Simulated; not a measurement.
# InP: what the settings do to the optical spectrum

Settings are changed, step by step, from a base run on InP. The cell comes from an older database entry, whose edges can differ from later determinations, mostly by under a per cent.

Main program and level: unnamed code; DFT, PBE, plane-wave PAW, default files, scalar-relativistic, independent-particle optical response without local fields.

The database entry behind the starting cell differs from later determinations by our own check (0.1 to 0.3 % short, probably kX units), so it need not match the best structure at ambient conditions.

## (1) Set-up

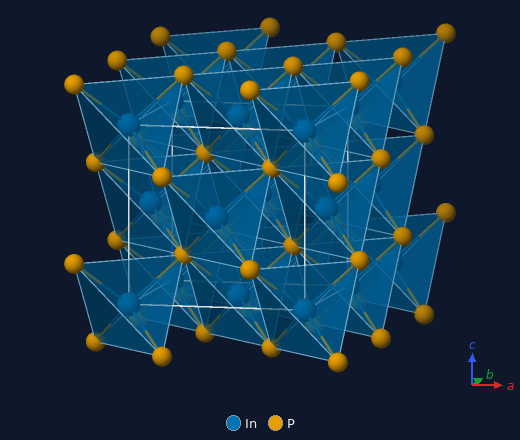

The cell as given, slightly off an axis (indium blue, phosphorus orange). 1×2×1 cells are drawn. This picture shows the conventional cell, with its axes. Some periodic images of atoms are drawn too.

As a file:

```cif
data_structure
_symmetry_space_group_name_H-M 'P 1'
_symmetry_Int_Tables_number 1
_cell_length_a 4.1444
_cell_length_b 4.1444
_cell_length_c 4.1444
_cell_angle_alpha 60.000
_cell_angle_beta 60.000
_cell_angle_gamma 60.000
_cell_volume 50.33
loop_
_atom_site_label
_atom_site_type_symbol
_atom_site_fract_x
_atom_site_fract_y
_atom_site_fract_z
_atom_site_occupancy
In1 In 0.00000 0.00000 0.00000 1
P2 P 0.75000 0.75000 0.75000 1
```

## (2) Spectrum

With the density converged, the vertical transitions are summed over the zone.

Contents of input.yaml:

```yaml
crystal:
  lattice:
    - [0.0, 2.9305, 2.9305]
    - [2.9305, 0.0, 2.9305]
    - [2.9305, 2.9305, 0.0]
  atoms:
    - { symbol: In, position: [0.0, 0.0, 0.0] }
    - { symbol: P, position: [0.75, 0.75, 0.75] }
kpoints:
  mp_grid: { grid: [7, 7, 7] }
scf:
  occupations: { method: fixed }
hamiltonian:
  xc: pbe
  pseudopotentials: { kind: paw }
output:
  optics:
    e_range: [0, 22]
    de: 0.05
    sigma: 0.15
    nscf_kmesh: { grid: [10, 10, 10] }
    bands: { spectra_wanted_up_to: 22 }
```

Run with:

```console
$ dft run input.yaml --threads 4 --pin off --max-ram 8192MiB --backend cpu --events-out ev --progress --plain --runs-dir out
```

Numbers of over 12 decimals in the logs are rounded to 6 here.

Output:

```text
[...]
Crystal: 2 atoms, lattice volume = 50.333 Å³
Basis set: ecut = 420 eV, 941 PW (Γ)
Bands: 13, of which v1, the nominal top of the filled ones, is band 9 counted from 1 (8 counted from 0)
[...]
Space group: F-43m (ITA 216), of the structure as read, at distance tolerance 3.7e-5 Å
k-points: 20 of 343 (time reversal used)
[...]
preconditioner: auto → none  [insulator: Δε(μ)=0.702 eV  Ē_g=14.743 eV  n_scr=14 (ndim 8)  ℏωp=22.2 eV  f_vac=0.021  ε∞_Penn≈3.3]
[...]
SCF 1 converged in 8 iterations: F = -6353.978111 eV  dr2 = 9.81e-12
[...]
SCF converged after 8 iterations
Free energy (F): -6353.978111 eV
[...]
Fermi energy:    6.998129 eV
[...]
(head of the table of spectra)
# eps_inf(xx yy zz) = 11.402892 11.402892 11.402892
# eps_inf_bands = all
# eps_inf_summed_bands(xx yy zz) = 11.332536 11.332536 11.332536
# eps_inf_completed(xx yy zz) = 11.402892 11.402892 11.402892
# k_sum = mesh_cells
# eps2_relative_error = 0.0018
# eps_inf_relative_error = 0.0037
# f_sum_n_eff(xx yy zz) = 12.796312 12.796312 12.796312 of n_electrons = 18.000000
# f_sum_n_eff_momentum_only(xx yy zz) = 9.853826 9.853826 9.853826
# n_bands = 35
# n_bands_set_by = photon_energy
# valid_up_to_ev = 30.425859
# evaluated_top_ev = 48.200000
# all_electron_strengths = true
# band_completion = completed
# lanczos_steps = 7
# wanted_up_to_ev = 22.000000
# change_inside_cells = 0.0009 (estimated)
```

Elapsed: 7.3 s, on 4 threads of Intel Xeon Platinum 8259CL at 2.50GHz (Skylake/Cascade Lake), shared host; peak memory 0.61 GiB.

This step gave:

* electronic dielectric constant ε∞, mean over x, y and z (by symmetry where fewer were run): 11.40
* absorption onset, first axis (α over 10⁴ cm⁻¹, or the direct gap if that lies higher): 0.8289 eV
* main peak of Im epsilon, first axis: 4.289 eV
* centre of weight of the strongest loss peak in the window: 14.12 eV
* photocurrent from vertical transitions in a film 500 nm thick on a perfect mirror (two passes), AM1.5G, no front reflection, all carriers collected: 54.02 mA/cm²
* least direct gap on the mesh: 0.7148 eV
* bands summed: 35
* spectra valid up to: 30.43 eV
* program's estimate of the k-sum error in Im epsilon: 0.18 %
* electrons in the f-sum: 12.80

The Im ε, any direction has structure finer than the step of the table below, so its rows give means over 1 eV, whole bins alone (the curve runs from 0 to 22 eV). Peaks (eV: height): 2.6: 12.1, 4.3: 29.3.

The Im ε, any direction by photon energy; means over each step:

```csv
photon energy (eV),"Im ε, any direction"
1,1.13
2,4.24
3,10.2
4,17.7
5,11.9
6,8.43
7,3.86
8,2.47
9,1.54
10,1.11
11,0.651
12,0.478
13,0.387
14,0.226
15,0.180
16,0.230
17,0.307
18,0.261
19,0.381
20,0.298
21,0.211
```

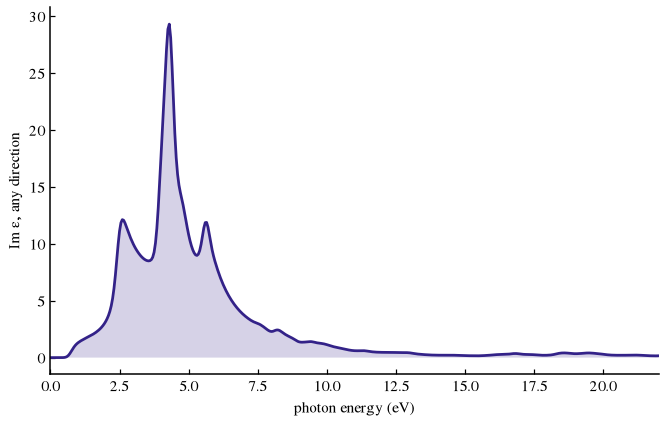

Im ε, any direction against photon energy.

## (3) Sum at the mesh points, 10×10×10

How good is the plain sum over mesh points?

Changes to input.yaml since step 2:

```diff
@@ -21,2 +21,3 @@
     nscf_kmesh: { grid: [10, 10, 10] }
+    kdotp_interpolation: "off"
     bands: { spectra_wanted_up_to: 22 }
```

Output:

```text
[...]
Crystal: 2 atoms, lattice volume = 50.333 Å³
Basis set: ecut = 420 eV, 941 PW (Γ)
Bands: 13, of which v1, the nominal top of the filled ones, is band 9 counted from 1 (8 counted from 0)
[...]
k-points: 20 of 343 (time reversal used)
[...]
SCF 1 converged in 8 iterations: F = -6353.978111 eV  dr2 = 9.81e-12
[...]
SCF converged after 8 iterations
Free energy (F): -6353.978111 eV
[...]
Fermi energy:    6.998129 eV
[...]
(head of the table of spectra)
# eps_inf(xx yy zz) = 13.073877 13.073877 13.073877
# eps_inf_bands = all
# eps_inf_summed_bands(xx yy zz) = 13.003521 13.003521 13.003521
# eps_inf_completed(xx yy zz) = 13.073877 13.073877 13.073877
# k_sum = mesh_points (output.optics.kdotp_interpolation: off)
# eps_inf_relative_error = 0.1853
# f_sum_n_eff(xx yy zz) = 12.833069 12.833069 12.833069 of n_electrons = 18.000000
# f_sum_n_eff_momentum_only(xx yy zz) = 9.892596 9.892596 9.892596
# n_bands = 35
# n_bands_set_by = photon_energy
# valid_up_to_ev = 30.652433
# evaluated_top_ev = 47.950000
# all_electron_strengths = true
# band_completion = completed
# lanczos_steps = 7
# wanted_up_to_ev = 22.000000
```

It took 4 s on 4 threads; peak memory 0.4 GiB.

Read-outs, printed or worked out from the files:

| Item | Value |
| --- | --- |
| electronic dielectric constant ε∞, mean over x, y and z (by symmetry where fewer were run) | 13.07 |
| centre of weight of the strongest loss peak in the window | 14.09 eV |
| spectra valid up to | 30.65 eV |
| electrons in the f-sum | 12.83 |

The sum runs over mesh points 0.19 Å⁻¹ apart with no interpolation, so peaks are partly noise of the mesh and static values carry its error.

The Im ε has structure finer than the step of the table below, so its rows give means over 1 eV, whole bins alone (the curve runs from 0 to 22 eV). Peaks (eV: height): base run 2.6: 12.1, 4.3: 29.3; sum at the mesh points, 10×10×10 0.7: 7.70, 1.6: 6.64, 2.4: 12.6, 3.3: 12.3, 4.2: 36.6, 5.0: 23.2, 5.7: 12.4.

The runs together. Table of Im ε by photon energy; means over each step:

```csv
photon energy (eV),base run,"sum at the mesh points, 10×10×10"
1,1.13,2.24
2,4.24,6.25
3,10.2,9.25
4,17.7,17.6
5,11.9,12.3
6,8.43,7.77
7,3.86,4.02
8,2.47,2.45
9,1.54,1.64
10,1.11,1.05
11,0.651,0.650
12,0.478,0.479
13,0.387,0.375
14,0.226,0.222
15,0.180,0.196
16,0.230,0.224
17,0.307,0.313
18,0.261,0.251
19,0.381,0.373
20,0.298,0.309
21,0.211,0.216
```

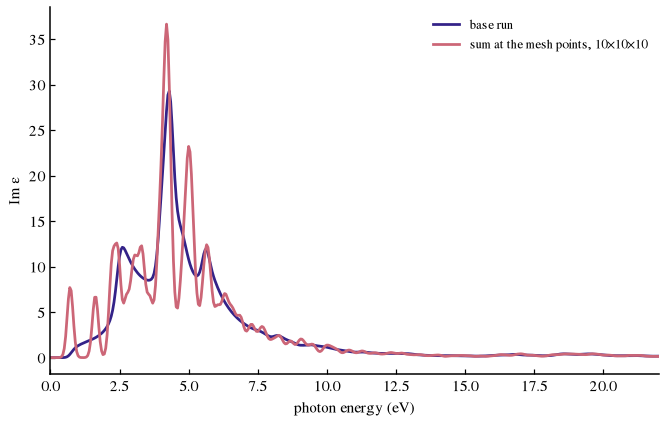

Im ε against photon energy.

ε∞ goes from 11.4 to 13.1, the least direct gap stays at 0.715 eV and the centre of weight of the strongest loss peak stays at 14.1 eV, in 54 % of the base run's time.

## (4) Norm-conserving files

Against step 2, at the same geometry, the potentials and the cutoff change.

Another family of potentials for the same physics.

This step: DFT, PBE, plane waves, norm-conserving files, scalar-relativistic, independent-particle optical response without local fields.

Changes to input.yaml since step 3:

```diff
@@ -14,3 +14,3 @@
   xc: pbe
-  pseudopotentials: { kind: paw }
+  pseudopotentials: { kind: nc }
 output:
@@ -21,3 +21,2 @@
     nscf_kmesh: { grid: [10, 10, 10] }
-    kdotp_interpolation: "off"
     bands: { spectra_wanted_up_to: 22 }
```

The cutoff isn't typed and follows the default for these files.

Output:

```text
[...]
Crystal: 2 atoms, lattice volume = 50.333 Å³
Basis set: ecut = 952.398519 eV, 3383 PW (Γ)
Bands: 13, of which v1, the nominal top of the filled ones, is band 9 counted from 1 (8 counted from 0)
[...]
k-points: 20 of 343 (time reversal used)
[...]
SCF 1 converged in 7 iterations: F = -1996.535793 eV  dr2 = 1.25e-8
[...]
SCF converged after 7 iterations
Free energy (F): -1996.535793 eV
[...]
Fermi energy:    7.149314 eV
[...]
(head of the table of spectra)
# eps_inf(xx yy zz) = 11.487212 11.487212 11.487212
# eps_inf_bands = all
# eps_inf_summed_bands(xx yy zz) = 11.397067 11.397067 11.397067
# eps_inf_completed(xx yy zz) = 11.487212 11.487212 11.487212
# k_sum = mesh_cells
# eps2_relative_error = 0.0017
# eps_inf_relative_error = 0.0037
# f_sum_n_eff(xx yy zz) = 13.681548 13.681548 13.681548 of n_electrons = 18.000000
# f_sum_n_eff_momentum_only(xx yy zz) = 12.458323 12.458323 12.458323
# n_bands = 35
# n_bands_set_by = photon_energy
# valid_up_to_ev = 29.957439
# evaluated_top_ev = 48.000000
# band_completion = completed
# lanczos_steps = 11
# wanted_up_to_ev = 22.000000
# change_inside_cells = 0.0007 (estimated)
```

The job ended after 13 s (4 threads; peak memory 0.74 GiB).

This step gave:

| Item | Value |
| --- | --- |
| electronic dielectric constant ε∞, mean over x, y and z (by symmetry where fewer were run) | 11.49 |
| absorption onset, first axis (α over 10⁴ cm⁻¹, or the direct gap if that lies higher) | 0.8210 eV |
| main peak of Im epsilon, first axis | 4.285 eV |
| centre of weight of the strongest loss peak in the window | 13.84 eV |
| photocurrent from vertical transitions in a film 500 nm thick on a perfect mirror (two passes), AM1.5G, no front reflection, all carriers collected | 54.42 mA/cm² |
| least direct gap on the mesh | 0.7055 eV |
| spectra valid up to | 29.96 eV |
| program's estimate of the k-sum error in Im epsilon | 0.17 % |
| electrons in the f-sum | 13.68 |

The Im ε has structure finer than the step of the table below, so its rows give means over 1 eV, whole bins alone (the curve runs from 0 to 22 eV). Peaks (eV: height): base run 2.6: 12.1, 4.3: 29.3; norm-conserving files 2.6: 12.1, 4.3: 29.3.

The runs together. The Im ε by photon energy; means over each step:

```csv
photon energy (eV),base run,norm-conserving files
1,1.13,1.15
2,4.24,4.30
3,10.2,10.1
4,17.7,17.7
5,11.9,11.9
6,8.43,8.47
7,3.86,3.89
8,2.47,2.49
9,1.54,1.55
10,1.11,1.12
11,0.651,0.655
12,0.478,0.482
13,0.387,0.394
14,0.226,0.230
15,0.180,0.181
16,0.230,0.245
17,0.307,0.376
18,0.261,0.324
19,0.381,0.528
20,0.298,0.436
21,0.211,0.290
```

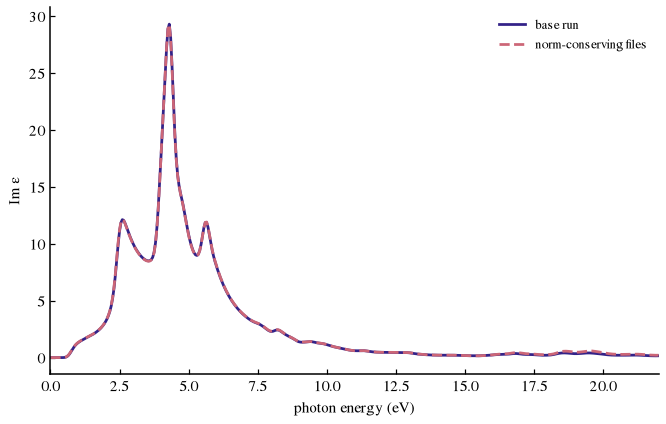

Im ε against photon energy.

ε∞ goes from 11.4 to 11.5, the least direct gap goes from 0.715 to 0.705 eV, the onset goes from 0.829 to 0.821 eV and the main peak stays at 4.29 eV, at 1.8 times the base run's time.

## (5) The ladder

Times are for 4 threads of Intel Xeon Platinum 8259CL at 2.50GHz (Skylake/Cascade Lake), shared host. The series side by side:

```csv
no.,run,"electronic dielectric constant ε∞, mean over x, y and z (by symmetry where fewer were run)",centre of weight of the strongest loss peak in the window (eV),least direct gap on the mesh (eV),time,memory (GiB)
1,spectrum,11.40,14.12,0.7148,7.3 s,0.61
2,"sum at the mesh points, 10×10×10 (k not converged)",13.07,14.09,0.7148,4 s,0.40
3,norm-conserving files,11.49,13.84,0.7055,13 s,0.74
```

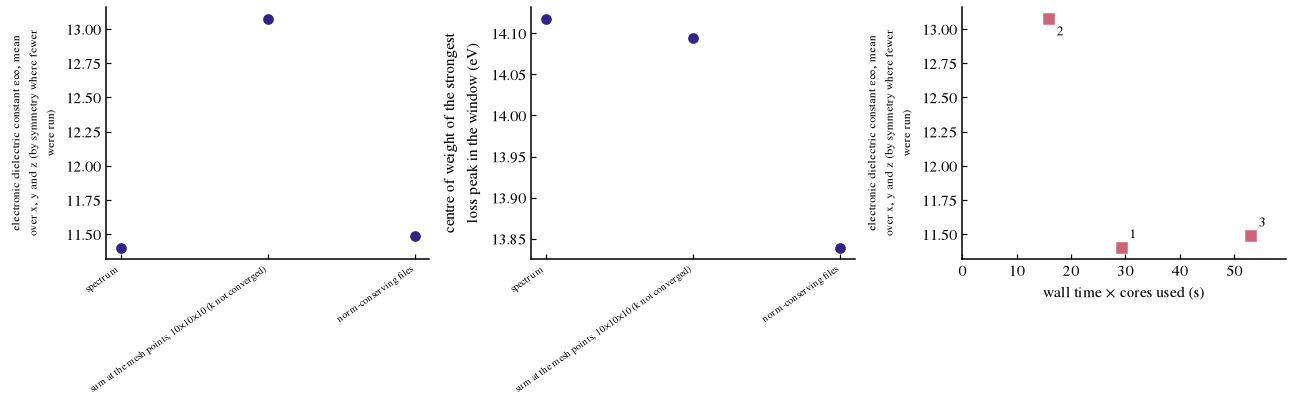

The series as plots; the last panel sets the first result against cost, with the runs numbered as in the table.

## (6) Results

```yaml
electronic_dielectric_constant_eps_infinity_mean_over_x_y_and_z_by_symmetry_where_fewer_were_run_independent_particles: 11.4
absorption_onset_first_axis_alpha_over_1e4_cm_minus1_or_the_direct_gap_if_that_lies_higher: 0.829 eV
main_peak_of_im_epsilon_first_axis: 4.29 eV
centre_of_weight_of_the_strongest_loss_peak_in_the_window_first_axis: 14.1 eV
photocurrent_from_vertical_transitions_in_a_film_500_nm_thick_on_a_perfect_mirror_two_passes_am1p5g_no_front_reflection_all_carriers_collected: 54.0 mA/cm²
```

ε∞ moves most in “sum at the mesh points, 10×10×10” (+15 %). It changes by under 1 % in “norm-conserving files”. The absorption coefficient passes 10⁴ cm⁻¹ at 0.83 eV, in the infrared, so it absorbs across the visible. Across the runs of step 5 the electronic dielectric constant ε∞, mean over x, y and z (by symmetry where fewer were run) runs from 11.4 (spectrum) to 13.1 (sum at the mesh points, 10×10×10 (k not converged)), while the wall time spans a factor of 3.3. Excitons and phonon-assisted transitions are missing, and so are local fields; PBE gaps are as a rule too small, which pulls the onset down and ε∞ up. In the base run ε includes the program's bounded estimate of what the bands above those summed add. Spin-orbit coupling is left out although heavy atoms are present.

[Logs are printed without paths, hosts, clocks, repeated set-up lines and the standing remarks that a program may print on its own settings, such as how far it seeks lower states.]

[Hosts, paths, dates, database ids (printed as entryN), source tags and the programs' standing remarks are cut or masked in the printed files.]
